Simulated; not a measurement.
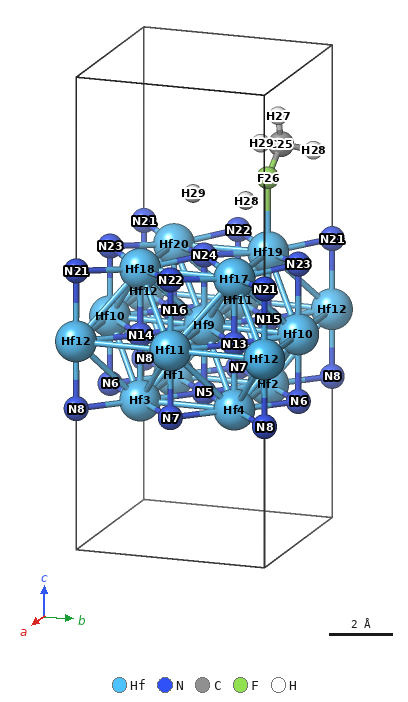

*The structure (ball-and-stick view of the cell of the calculation, with the vacuum cut short, seen slightly off an axis; atoms are numbered from 1 in the order of the input). An atom can appear more than once, as a periodic image.*

# Single-point calculation, with input and output: Hf$_{12}$H$_{3}$CN$_{12}$F (part 1 of 2)

Hf$_{12}$H$_{3}$CN$_{12}$F (slab, 29 atoms in the cell), computed with DFT PBE, scalar-relativistic, plane waves, PAW, no spin polarisation.

The structure derives from an entry of the Crystallography Open Database. It belongs to a series of runs on one base structure; here: the whole at its places in the relaxed adsorbed structure. Figures and captions count atoms from 1; the log counts them from 0 in places.

## Input
```yaml
crystal:
  lattice:
    - [6.4315507115, 0.0, 0.0]
    - [0.0, 6.4315507115, 0.0]
    - [0.0, 0.0, 24.2990931216]
  atoms:
    - { symbol: Hf, position: [0.25, 0.25, 0.3292303939] }
    - { symbol: Hf, position: [0.25, 0.75, 0.3292303939] }
    - { symbol: Hf, position: [0.75, 0.25, 0.3292303939] }
    - { symbol: Hf, position: [0.75, 0.75, 0.3292303939] }
    - { symbol: "N", position: [0.5, 0.5, 0.3292303939] }
    - { symbol: "N", position: [0.5, 0.0, 0.3292303939] }
    - { symbol: "N", position: [0.0, 0.5, 0.3292303939] }
    - { symbol: "N", position: [0.0, 0.0, 0.3292303939] }
    - { symbol: Hf, position: [0.4991730627, 0.5006874602, 0.421408396] }
    - { symbol: Hf, position: [0.4992454619, -0.0006072191, 0.4214078444] }
    - { symbol: Hf, position: [0.0008006253, 0.5008077738, 0.4215259289] }
    - { symbol: Hf, position: [0.0007394771, -0.0007288869, 0.421530649] }
    - { symbol: "N", position: [0.7499353208, 0.7500022906, 0.4189676983] }
    - { symbol: "N", position: [0.7500688647, 0.2500749271, 0.4193732194] }
    - { symbol: "N", position: [0.2500352988, 0.7500662413, 0.4189302144] }
    - { symbol: "N", position: [0.2498867511, 0.2500093297, 0.4191027541] }
    - { symbol: Hf, position: [0.749262591, 0.7498452619, 0.5090325242] }
    - { symbol: Hf, position: [0.7497995636, 0.2501733638, 0.5097786893] }
    - { symbol: Hf, position: [0.2501808171, 0.7501788028, 0.5109420161] }
    - { symbol: Hf, position: [0.2503735821, 0.2499729877, 0.5093406426] }
    - { symbol: "N", position: [-0.0005118641, 9.68453e-05, 0.518294757] }
    - { symbol: "N", position: [-0.0002460091, 0.4999806771, 0.5182908729] }
    - { symbol: "N", position: [0.500494543, 0.000512538, 0.5178239842] }
    - { symbol: "N", position: [0.5002080902, 0.4995691396, 0.5178422207] }
    - { symbol: C, position: [0.0759856661, -0.2438143412, 0.6473575316] }
    - { symbol: F, position: [0.2565445568, -0.2501636514, 0.6134489679] }
    - { symbol: H, position: [0.1302017681, -0.2393475058, 0.6901371814] }
    - { symbol: H, position: [-0.0113857916, -0.1032092076, 0.6364241523] }
    - { symbol: H, position: [-0.0148436777, -0.3846192843, 0.6388406043] }
basis:
  ecutwfc: 420
kpoints:
  mp_grid: { grid: [3, 3, 1] }
hamiltonian:
  xc: pbe
scf:
  occupations: { method: gaussian, width: 0.1 }
output:
  forces: true
  eigenvalues: true
  write_density: true
  volumetric_format: npy
efield:
  axis: 3
  dipole_correction: true
  ramp_width: 0.04
```

Run on 4 threads of Intel Xeon (Granite Rapids), 32 GiB of memory available, shared host.

Run as:
```bash
dft run input.yaml --threads 4 --pin off --max-ram 10240MiB --backend cpu --events-out ev --progress --plain --runs-dir out
```

## Log
```
Engine: dft, x86_64-unknown-linux-gnu
Pseudopotentials: kind: paw
Pseudopotential: Hf, paw, valence charge 26, recommended cutoff 420 eV (normal), Hf.paw
Pseudopotential: N, paw, valence charge 5, recommended cutoff 420 eV (normal), N.paw
Pseudopotential: C, paw, valence charge 4, recommended cutoff 420 eV (normal), C.paw
Pseudopotential: F, paw, valence charge 7, recommended cutoff 420 eV (normal), F.paw
Pseudopotential: H, paw, valence charge 1, recommended cutoff 420 eV (normal), H.paw
Functional definition: PBE
  parameter kappa = 0.804
  parameter beta = 0.06672455060314922
  exchange = pbe_x(kappa = kappa, mu = beta*pi^2/3)
  correlation = pbe_c(beta = beta)
Crystal: 29 atoms, lattice volume = 1005.128 Å³
Basis set: ecut = 420 eV, 19541 PW (Γ), exchange–correlation on 90×90×360 points (8 copies of the dense FFT grid, shifted against one another)
Bands: 232, of which v1, the nominal top of the filled ones, is band 193 counted from 1 (192 counted from 0)
Symmetry: 1 space group operations
Space group: P1 (ITA 1), of the structure as read, at distance tolerance 1.0e-4 Å
k-points: 5 of 9 (time reversal used)
Non-local potential: Hf, projectors of the file, l = 0: 3, l = 1: 2, l = 2: 2, l = 3: 3
Non-local potential: N, projectors of the file, l = 0: 2, l = 1: 2, l = 2: 1
Non-local potential: C, projectors of the file, l = 0: 2, l = 1: 2, l = 2: 1
Non-local potential: F, projectors of the file, l = 0: 2, l = 1: 2, l = 2: 1
Non-local potential: H, projectors of the file, l = 0: 2, l = 1: 1
PAW form: soft (Blöchl's): semilocal exchange-correlation on the pseudo side does not see the compensation charge
PAW one-centre angular grid: Hf, 590 points (default); XC on 64 Gauss nodes
PAW one-centre angular grid: N, 110 points (default); XC on 64 Gauss nodes
PAW one-centre angular grid: C, 110 points (default); XC on 64 Gauss nodes
PAW one-centre angular grid: F, 110 points (default); XC on 64 Gauss nodes
PAW one-centre angular grid: H, 110 points (default); XC on 64 Gauss nodes
Initial density: superposition of atomic densities (neutral atoms: chi_scale 0, normalization atom), corrected by the library's trained network
Initial wavefunctions: pseudopotential atomic-orbital guess
Functional: x = pbe(κ = 0.804, μ = 0.2195149727645171), c = pbe(β = 0.06672455060314922)
SCF iter   1: F=—  HF=-194403.890559 eV  |F-HF|=—  |Δ(HF+E_count)|=         —  Δρ=3.89e-3  dr2=6.81e-1  ethr=1.77e-3  p=0.002 e·Å  D=3.83e-4 V/Å  ΔV_dip=-0.01 eV  dr2_dipole=2.53e-1  V_vac-E_F(+/−)=2.67/2.68 eV  ⟨swp⟩=6.2  Hψ=5018  notcnv=0  defer=12
efield: sawtooth ramp at fractional position 0.9897 (placed from the atoms, in the widest stretch of the axis that holds none; the zero of the levels goes with the place), width 0.0400; the density the first Hamiltonian is built on has a dipole p = 0.002 e·Å; the dipole correction subtracts the counter field D = 3.83e-4 V/Å, which shifts the + side's vacuum level by -0.01 eV against the − side's; the planar-averaged density in the ramp window peaks in size at 5.0e-5 e/Å³
preconditioner: auto → LDOS  [insulator: Δε(μ)=0.290 eV  Ē_g=17.161 eV  σ=0.100 eV  W_gap=0.96  n_scr=236 (ndim 8)  ℏωp=22.3 eV  f_vac=0.639  D(μ)=1.25/eV (n_scr^D=2)  ε∞_Penn≈2.7  β→1.0]
SCF iter   2: F=—  HF=-194403.865089 eV  |F-HF|=—  |Δ(HF+E_count)|=   2.55e-2  Δρ=5.58e-3  dr2=5.41e-1  ethr=1.76e-4  p=0.369 e·Å  D=6.65e-2 V/Å  ΔV_dip=-1.62 eV  dr2_dipole=4.88e-2  V_vac-E_F(+/−)=1.33/2.95 eV  ⟨swp⟩=2.8  Hψ=2097  notcnv=0  defer=156
SCF iter   3: F=—  HF=-194403.776033 eV  |F-HF|=—  |Δ(HF+E_count)|=   8.91e-2  Δρ=1.80e-3  dr2=5.66e-2  ethr=1.40e-4  p=0.247 e·Å  D=4.45e-2 V/Å  ΔV_dip=-1.08 eV  dr2_dipole=1.59e-2  V_vac-E_F(+/−)=1.80/2.88 eV  ⟨swp⟩=2.0  Hψ=1825  notcnv=0  defer=148
SCF iter   4: F=—  HF=-194403.767003 eV  |F-HF|=—  |Δ(HF+E_count)|=   9.03e-3  Δρ=3.72e-4  dr2=3.92e-3  ethr=1.47e-5  p=0.296 e·Å  D=5.33e-2 V/Å  ΔV_dip=-1.30 eV  dr2_dipole=4.98e-4  V_vac-E_F(+/−)=1.64/2.93 eV  ⟨swp⟩=2.2  Hψ=2006  notcnv=0  defer=142
SCF iter   5: F=—  HF=-194403.766853 eV  |F-HF|=—  |Δ(HF+E_count)|=   1.50e-4  Δρ=1.69e-4  dr2=6.00e-4  ethr=1.01e-6  p=0.316 e·Å  D=5.68e-2 V/Å  ΔV_dip=-1.38 eV  dr2_dipole=9.37e-6  V_vac-E_F(+/−)=1.57/2.95 eV  ⟨swp⟩=3.0  Hψ=2032  notcnv=0  defer=142
SCF iter   6: F=—  HF=-194403.766961 eV  |F-HF|=—  |Δ(HF+E_count)|=   1.08e-4  Δρ=9.30e-5  dr2=1.87e-4  ethr=1.56e-7  p=0.318 e·Å  D=5.73e-2 V/Å  ΔV_dip=-1.39 eV  dr2_dipole=2.80e-6  V_vac-E_F(+/−)=1.57/2.96 eV  ⟨swp⟩=3.0  Hψ=1894  notcnv=0  defer=142
SCF iter   7: F=—  HF=-194403.766971 eV  |F-HF|=—  |Δ(HF+E_count)|=   9.80e-6  Δρ=4.75e-5  dr2=6.89e-5  ethr=4.84e-8  p=0.321 e·Å  D=5.77e-2 V/Å  ΔV_dip=-1.40 eV  dr2_dipole=4.69e-7  V_vac-E_F(+/−)=1.57/2.97 eV  ⟨swp⟩=3.0  Hψ=2038  notcnv=0  defer=142
SCF iter   8: F=—  HF=-194403.767393 eV  |F-HF|=—  |Δ(HF+E_count)|=   4.22e-4  Δρ=1.17e-5  dr2=7.29e-6  ethr=1.79e-8  p=0.322 e·Å  D=5.80e-2 V/Å  ΔV_dip=-1.41 eV  dr2_dipole=5.43e-8  V_vac-E_F(+/−)=1.57/2.97 eV  ⟨swp⟩=2.6  Hψ=1946  notcnv=0  defer=145
SCF iter   9: F=—  HF=-194403.767393 eV  |F-HF|=—  |Δ(HF+E_count)|=   3.95e-7  Δρ=6.41e-6  dr2=9.69e-7  ethr=1.89e-9  p=0.322 e·Å  D=5.80e-2 V/Å  ΔV_dip=-1.41 eV  dr2_dipole=2.45e-9  V_vac-E_F(+/−)=1.57/2.98 eV  ⟨swp⟩=2.8  Hψ=1750  notcnv=0  defer=145
SCF iter  10: F=—  HF=-194403.767393 eV  |F-HF|=—  |Δ(HF+E_count)|=   6.17e-8  Δρ=3.20e-6  dr2=1.93e-7  ethr=2.51e-10  p=0.322 e·Å  D=5.80e-2 V/Å  ΔV_dip=-1.41 eV  dr2_dipole=3.09e-11  V_vac-E_F(+/−)=1.57/2.98 eV  ⟨swp⟩=2.8  Hψ=1895  notcnv=0  defer=145
SCF iter  11: F=-194403.767394 eV  HF=-194403.767394 eV  |F-HF|=2.23e-8  |Δ(HF+E_count)|=   6.00e-8  Δρ=1.01e-6  dr2=1.65e-8  ethr=2.59e-11  p=0.322 e·Å  D=5.80e-2 V/Å  ΔV_dip=-1.41 eV  dr2_dipole=1.11e-10  V_vac-E_F(+/−)=1.57/2.98 eV  ⟨swp⟩=18.0  Hψ=6921  notcnv=0
SCF 1 converged in 11 iterations: F = -194403.767394 eV  dr2 = 1.65e-8
  greatest PAW one-centre occupation: 0.998 electrons in one spin orbital (limit 2), on the Hf atom at site 1 (counted from 0), in its partial waves of l = 0
```

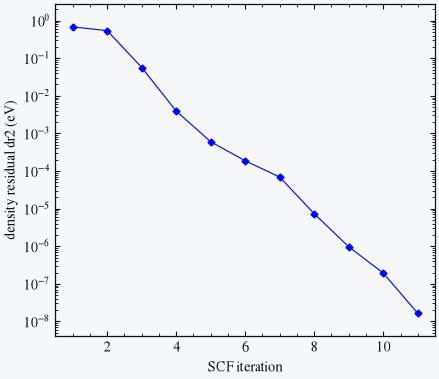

*Convergence of the self-consistent field: density residual dr2 against the SCF iteration.*

The residual falls at every step.

```
SCF converged after 11 iterations
Free energy (F): -194403.767394 eV
Harris-Foulkes:  -194403.767394 eV  (|F-HF|=2.23e-8)
Internal energy: -194403.753909 eV  (E = F + TS)
E sigma→0 (E₀):  -194403.760651 eV
Entropy (-TS):   -0.013485 eV (-0.465 meV/atom)
Fermi energy:    5.305111 eV
Dipole field:    D = 0.058021 V/Å  (p = 0.322290 e·Å, saw-weighted, corrected)
Work function:   Φ+ = 1.5691 eV   Φ− = 2.9788 eV
Levels:          The Fermi level and band energies are counted from a zero that moves with the ramp; work functions are not
--- Per-component energies (eV) ---
  E_band       = -4860.205713
  E_kinetic    = 6967.712297
  E_local      = -731234.905531  (includes V_loc(G=0)·N_el)
  E_nonlocal   = -14280.245742
  E_hartree    = 360576.911899
  E_xc         = -4474.202010
  E_vxc        = -4306.649181  (∫ρ·V_xc dr)
  E_paw        = -84948.814987  (= ΣΔE_a)
  E_vpaw       = 16795.611547  (= ΣTr[D̂ρ^β])
  E_aug_tail   = -0.000993  (compensation charges beyond the density's cutoff)
  E_efield     = 0.009350  (sawtooth field / dipole correction)
  E_vefield    = 44.390098  (∫n·V_field dr)
  E_ewald      = 272989.781808
  E_smearing   = -0.013485  (= −TS)
  E_closure    = -0.000000  (closes the sum)
  Σ components = -194403.767394   (vs F -194403.767394, Δ=0.00e0)
--- Forces (eV/Å), atoms counted from 1 ---
  atom   1  Hf    -0.00099358    -0.00016367     1.20278719
  atom   2  Hf     0.00040791     0.00054775     1.21262707
  atom   3  Hf    -0.00368280     0.00017733     1.20420945
  atom   4  Hf     0.00160496     0.00043172     1.20043310
  atom   5  N      0.01108656    -0.01525988    -1.21746886
  atom   6  N      0.01231557     0.01653482    -1.21895543
  atom   7  N     -0.01127246    -0.01066507    -1.19170496
  atom   8  N     -0.01257838     0.01195540    -1.19162801
  atom   9  Hf     0.00180253    -0.00067983     0.00109659
  atom  10  Hf    -0.00058308    -0.00068486     0.00231572
  atom  11  Hf    -0.00133158    -0.00101122    -0.00046662
  atom  12  Hf     0.00122618    -0.00050012    -0.00003310
  atom  13  N      0.00044921     0.00141461     0.00067539
  atom  14  N     -0.00014930    -0.00256540     0.00106411
  atom  15  N      0.00008494    -0.00079143    -0.00162616
  atom  16  N      0.00121880     0.00030720    -0.00012442
  atom  17  Hf     0.00333776     0.01299902    -0.00112620
  atom  18  Hf    -0.00426817    -0.01021871    -0.00055860
  atom  19  Hf    -0.00097377    -0.01374830    -0.00190194
  atom  20  Hf     0.00227365     0.01193028    -0.00077246
  atom  21  N      0.00988452     0.00158439     0.00310020
  atom  22  N     -0.00891796    -0.00158669     0.00028558
  atom  23  N     -0.00965563    -0.00231250    -0.00044790
  atom  24  N      0.00858683     0.00290518    -0.00169790
  atom  25  C      0.00478886    -0.00136944     0.00023988
  atom  26  F     -0.02446951     0.00171009     0.02099578
  atom  27  H      0.00049880    -0.00069989    -0.02453884
  atom  28  H      0.00890370    -0.01469835     0.00362748
  atom  29  H      0.01043934     0.01445692    -0.00054392
  max |Σ_I F_I| component: 1.38e-4 eV/Å
--- Band table (eV; the first three rows and the last of 5) ---
  k-point 0: bands = ["-57.8975", "-57.8781", "-57.8727", "-57.8566", "-57.7458", "-57.6829", "-57.6602", "-57.6488", "-57.3763", "-57.3602", "-57.3598", "-57.3411", "-26.9561", "-26.9560", "-26.8872", "-26.8867", "-26.8764", "-26.7737", "-26.7732", "-26.7341", "-26.7010", "-26.7006", "-26.6994", "-26.6643", "-26.6589", "-26.6089", "-26.6081", "-26.5365", "-26.3817", "-26.3812", "-26.3013", "-26.3007", "-26.2924", "-26.2918", "-26.2690", "-26.2425", "-26.2233", "-26.2225", "-26.1237", "-26.1234",
      "-26.0687", "-26.0280", "-25.9768", "-25.9767", "-25.9751", "-25.9744", "-25.9740", "-25.9732", "-23.1095", "-11.8814", "-11.2396", "-10.6790", "-10.4431", "-10.4369", "-10.4206", "-10.3883", "-10.2503", "-9.8661", "-9.4924", "-9.4920", "-9.1469", "-9.1448", "-7.8735", "-7.8657", "-7.8654", "-7.8515", "-7.8474", "-7.8472", "-7.8469", "-7.8366", "-7.8362", "-7.8355", "-7.8318", "-7.8316", "-7.8263", "-7.8258", "-7.8070", "-7.8061", "-7.8006", "-7.8005",
      "-7.7933", "-7.7876", "-7.7695", "-7.7694", "-7.7481", "-7.7480", "-7.7203", "-7.7203", "-7.7107", "-7.7025", "-7.7021", "-7.6736", "-7.6689", "-7.6524", "-7.6520", "-7.6511", "-7.6417", "-7.6401", "-7.6289", "-7.6254", "-7.6219", "-7.6215", "-7.6168", "-7.6154", "-7.6083", "-7.6078", "-7.6029", "-7.5992", "-7.5907", "-7.5894", "-7.5811", "-7.5786", "-7.5582", "-7.5555", "-7.5365", "-7.5344", "-7.4324", "-7.4322", "-7.3564", "-7.3564",
      "-7.3163", "-7.3158", "-7.3120", "-7.3109", "-7.3084", "-7.2946", "-7.2884", "-7.2880", "-7.2872", "-7.2868", "-7.2820", "-7.2816", "-7.2811", "-7.2806", "-7.2757", "-7.2703", "-7.2575", "-7.2566", "-7.2545", "-7.2539", "-7.2519", "-7.2256", "-7.2069", "-7.2058", "-7.1976", "-7.1975", "-5.3497", "-4.8698", "-4.7032", "-3.1540", "-3.1537", "-2.7265", "-2.7171", "-1.8824", "-1.8517", "-1.6673", "-1.4699", "-1.0819", "-1.0814", "-0.9672",
      "-0.6349", "-0.6083", "-0.4355", "-0.4350", "-0.3014", "-0.2493", "-0.2461", "0.0796", "0.1021", "0.1138", "0.1159", "0.1452", "0.6084", "0.6095", "0.6206", "0.6272", "1.0485", "1.1879", "1.1880", "1.3173", "1.3445", "1.3548", "1.7892", "2.2680", "2.2684", "2.3846", "2.6346", "2.6358", "2.8361", "2.8432", "3.1221", "4.5241", "4.9132", "5.7163", "5.7189", "5.8216", "5.8317", "5.8368", "6.1793", "6.2583",
      "6.3988", "6.5479", "6.7986", "7.1671", "7.2767", "7.2797", "7.3145", "7.3628", "7.5592", "7.5627", "7.7205", "7.9086", "7.9930", "8.0721", "8.0743", "8.1480", "8.1494", "8.1527", "8.1640", "8.1871", "8.2059", "8.4223", "8.4244", "8.4806", "8.4921", "8.5098", "8.5706", "8.5939", "8.6964", "8.8472", "8.9588", "8.9999"]
```

Time and hardware: the PBE single point behind this (29 atoms in its input) took 30 s of wall time on 4 threads of Intel Xeon 6975P-C (Granite Rapids). The machine was shared, so the time is rough. The program was a development build.
